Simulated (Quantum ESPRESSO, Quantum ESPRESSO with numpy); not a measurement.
# Si: band edges, effective masses and transport

Wanted: the gap, valleys, effective masses and constant-relaxation-time transport of Si.

Program: Quantum ESPRESSO 7.5. Level of theory: DFT PBEsol, scalar-relativistic, plane waves, GBRV ultrasoft pseudopotentials. Results are calculated unless marked as measured.

**Measured values to reproduce.**

“Enhanced near-infrared absorber: two-step fabricated structured black silicon and its device application” (2018, pmc:6179974) reports for Si, diamond cubic, by absorptance spectroscopy with Tauc analysis (unstructured n-type silicon wafer, reference for black silicon, 300 K): band gap (indirect optical gap from Tauc plot of Kubelka-Munk function) 1.12 eV [Extrapolated Tauc tangent of Kubelka-Munk function at room temperature; phonon-assisted …].

## 1. The structure

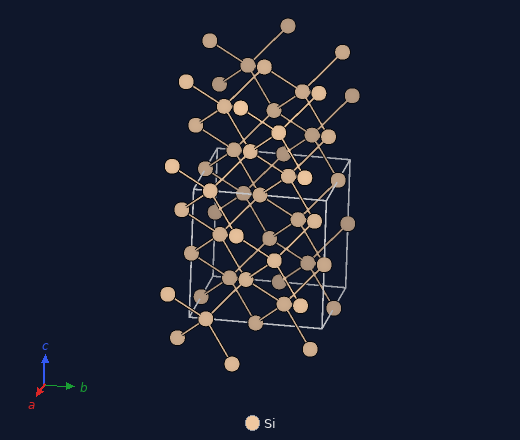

The starting structure, seen slightly off an axis (silicon light orange). 2×1×2 cells are drawn. This picture shows the conventional cell, with its axes. Some periodic images of atoms are drawn too.

As a file:

```cif
data_structure
_symmetry_space_group_name_H-M 'P 1'
_symmetry_Int_Tables_number 1
_cell_length_a 3.8403
_cell_length_b 3.8403
_cell_length_c 3.8403
_cell_angle_alpha 60.000
_cell_angle_beta 60.000
_cell_angle_gamma 60.000
_cell_volume 40.05
loop_
_atom_site_label
_atom_site_type_symbol
_atom_site_fract_x
_atom_site_fract_y
_atom_site_fract_z
_atom_site_occupancy
Si1 Si 0.00000 0.00000 0.00000 1
Si2 Si 0.25000 0.25000 0.25000 1
```

## 2. A first look on a coarse mesh

A coarse mesh with broad smearing shows cheaply whether there is a gap and how far the cell is from rest. The later settings follow from it.

probe.in

```
&CONTROL
  calculation = 'scf'
  prefix      = 'x'
  outdir      = './tmp'
  pseudo_dir  = './pseudo'
  tprnfor     = .true.
  tstress     = .true.
  verbosity   = 'high'
/
&SYSTEM
  ibrav       = 0
  nat         = 2
  ntyp        = 1
  ecutwfc     = 40.0
  ecutrho     = 240.0
  occupations = 'smearing'
  smearing    = 'gaussian'
  degauss     = 0.01
/
&ELECTRONS
  conv_thr         = 1.0d-07
  mixing_beta      = 0.7
  electron_maxstep = 100
/
ATOMIC_SPECIES
 Si     28.0850  Si.upf
CELL_PARAMETERS angstrom
     0.000000000    2.715500000    2.715500000
     2.715500000    0.000000000    2.715500000
     2.715500000    2.715500000    0.000000000
ATOMIC_POSITIONS crystal
 Si     0.000000000   0.000000000   0.000000000
 Si     0.250000000   0.250000000   0.250000000
K_POINTS automatic
 6 6 6 0 0 0
```

Started as:

```sh
OMP_NUM_THREADS=1 mpirun -n 4 pw.x -nk 4 -in probe.in > probe.out
```

Then come: relaxation; ground state; bands over the whole zone; bands along a path; locating the extrema; search between mesh points; curvature at the band edges; transport from the interpolated bands.

Q: Predict the conduction-band minimum; and hole masses along [100], from the top branch down (mₑ).

Si has an indirect gap of 0.47 eV at this level, from Γ to Γ–X at 0.84, with conductivity masses of 0.26 mₑ (from the curvature) for electrons and 0.30 mₑ (thermal average) for holes. The conduction valley is strongly anisotropic: its heaviest mass is 5.0 times its lightest. The valence top is 3-fold degenerate, so holes have several branches whose masses depend on direction.

| Property | Result |
| --- | --- |
| gap | 0.466 eV, indirect |
| valence-band maximum | Γ |
| conduction-band minimum | Γ–X at 0.84 |
| electron masses (mₑ) | 0.189, 0.189, 0.941 |
| electron valleys | 6 |
| hole masses along [100], from the top branch down (mₑ) | 0.26, 0.26, 0.166 |
| hole masses along [111], from the top branch down (mₑ) | 0.656, 0.656, 0.0936 |
| Seebeck coefficient at 300 K, n-type 1e19 cm⁻³ (x, y, z) | -315, -315, -315 µV/K |
| Seebeck coefficient at 300 K, p-type 1e19 cm⁻³ (x, y, z) | 332, 332, 332 µV/K |

At 1e20 cm⁻³ and 300 K the power factor over τ is larger for holes, by a factor of 1.3; equal relaxation times are assumed, which favours heavy bands. At low doping and high temperature, carriers excited across this gap cut the Seebeck coefficient and raise the Lorenz number. Between 1e17 and 1e18 cm⁻³ the Seebeck coefficient of holes falls by 196 µV/K, the (k/e) ln 10 = 198 µV/K a decade of a non-degenerate gas. Semilocal functionals usually give gaps that are too small, and light masses that are too light along with them. Without spin–orbit coupling the valence top is threefold; the coupling would split off one band and change the heavy-hole masses.

Comparison with the measured values:

```
                 quantity  measured  PBEsol GBRV ultrasoft, Quantum ESPRESSO
band gap (least gap) (eV)      1.12                          0.47 (-0.65 eV)
```

Measured values from pmc:6179974 (2018).

How well it matches: The band gap is off by -0.65 eV: a clear miss. Local and semilocal functionals usually give gaps below the measured ones. An optical gap can lie under the band gap by the exciton's binding. Zero-point and thermal motion shift the measured gap.

Wall times in the study that this comes from, which may hold more runs than are used here (Quantum ESPRESSO's pw.x, PBEsol, Si, 2 atoms, cutoff 40 Ry), all on 4 MPI ranks of Arm Neoverse V1, shared host:

| run | k-mesh | dense mesh | runs | wall time |
| --- | --- | --- | --- | --- |
| SCF | 6×6×6 | – | 1 | 1.6 s |
| cell relaxation | 10×10×10 | – | 1 | 6.7 s |
| SCF | 10×10×10 | – | 1 | 2.6 s |
| states at fixed density | 18×18×18 | 18×18×18 | 1 | 8.3 s |
| bands at fixed density | – | – | 4 | 1.6 to 7.5 s each |

Each time is that of one step. Some steps read the files of earlier runs, which need not all be listed here.

[Launcher and loader lines and one remark on files are left out of these logs.]

[Logs are printed without paths, hosts, clocks, repeated set-up lines and the standing remarks that a program may print on its own settings, such as how far it seeks lower states.]

[Hosts, paths, dates, database ids (printed as entryN), source tags and the programs' standing remarks are cut or masked in the printed files.]
